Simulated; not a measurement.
## Geometry relaxation of Si3C4 (part 1 of 3)

Si3C4 (slab, 7 atoms in the cell), computed with DFT PBE, scalar-relativistic, plane waves, PAW, PAW set soft_1, spin-polarised.

The structure derives from an entry of the Crystallography Open Database. The input holds or restrains some coordinates. Forces given for the steps count only the free coordinates. Figures and captions count atoms from 1; the log counts them from 0 in places.

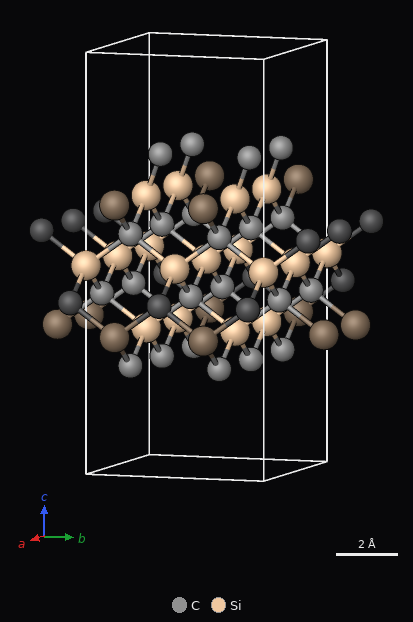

Figure 1. The structure as given in the input (ball-and-stick view of the 2 × 2 repeat of the cell, with the vacuum cut short, seen slightly off an axis; neighbours outside the cell are drawn fainter). An atom can appear more than once, as a periodic image. Near neighbours in the periodic cell (some may lie outside the picture): C has 2 Si at 1.90 Å; Si has 4 C at 1.88 to 1.90 Å; C has 4 Si at 1.88 to 1.91 Å; Si has 3 C at 1.84 to 1.91 Å; C has 1 Si at 1.84 Å.

### Input
```yaml
crystal:
  lattice:
    - [3.0967390168, 0.0, 0.0]
    - [0.0, 3.0967390168, 0.0]
    - [0.0, 0.0, 20.9699133985]
  atoms:
    - { symbol: C, position: [0.0, 0.5, 0.1907494764] }
    - { symbol: Si, position: [0.5, 0.5, 0.2429605923] }
    - { symbol: C, position: [0.5, 0.0, 0.2951717082] }
    - { symbol: Si, position: [0.0, 0.0, 0.3461922397] }
    - { symbol: C, position: [0.0, 0.5, 0.3986724483] }
    - { symbol: Si, position: [0.5, 0.5, 0.4515952555] }
    - { symbol: C, position: [0.75, 0.75, 0.5218673535], spin: 2.0 }
basis:
  ecutwfc: 420
kpoints:
  mp_grid: { grid: [9, 9, 1] }
hamiltonian:
  xc: pbe
  pseudopotentials: { kind: paw, paw: { folder: soft_1 } }
scf:
  occupations: { method: gaussian, width: 0.05 }
output:
  forces: true
  eigenvalues: true
  populations: true
magnetization:
  spin_polarized: true
relax:
  adjacent_minimum: "off"
  f_tol: 0.025
  max_steps: 16
  constraints: [{ sites: [0, 1, 2, 3, 4, 5] }, { sites: [6], fix: xy }]
efield:
  axis: 3
  dipole_correction: true
  ramp_width: 0.04
```

Command:
```bash
dft run input.yaml --threads 1 --pin off --max-ram 3072MiB --backend cpu --events-out ev --progress --plain --runs-dir out
```

### Output
```
Engine: dft, x86_64-unknown-linux-gnu
Pseudopotentials: kind: paw
Pseudopotential: C, paw, valence charge 4, recommended cutoff 420 eV (normal), [file]
Pseudopotential: Si, paw, valence charge 4, recommended cutoff 420 eV (normal), [file]
Functional definition: PBE
  parameter kappa = 0.804
  parameter beta = 0.06672455060314922
  exchange = pbe_x(kappa = kappa, mu = beta*pi^2/3)
  correlation = pbe_c(beta = beta)
Crystal: 7 atoms, lattice volume = 201.097 Å³
Basis set: ecut = 420 eV, 3975 PW (Γ), exchange–correlation on 48×48×288 points (8 copies of the dense FFT grid, shifted against one another)
Bands: 22, of which v1, the nominal top of the filled ones, is band 14 counted from 1 (13 counted from 0)
Symmetry: 1 space group operations
k-points: 41 of 81 (time reversal used)
Non-local potential: C, projectors of the file, l = 0: 2, l = 1: 2, l = 2: 1
Non-local potential: Si, projectors of the file, l = 0: 2, l = 1: 2, l = 2: 1
PAW form: soft (Blöchl's): semilocal exchange-correlation on the pseudo side does not see the compensation charge
PAW one-centre angular grid: C, 110 points (default); XC on 64 Gauss nodes
PAW one-centre angular grid: Si, 110 points (default); XC on 64 Gauss nodes
Initial density: superposition of atomic densities (neutral atoms: chi_scale 0, normalization atom)
Starting moments: Σ|m| = 2 μB on 1 of 7 sites
Initial wavefunctions: pseudopotential atomic-orbital guess
Functional: x = pbe(κ = 0.804, μ = 0.2195149727645171), c = pbe(β = 0.06672455060314922)
```

Time and hardware: the PBE relaxation behind this (7 atoms in its input) needed 3.6 min (wall time) on one thread of Intel Xeon Platinum 8259CL (Skylake/Cascade Lake), with a peak memory of 0.66 GiB. The host was shared, and the program was a development build.
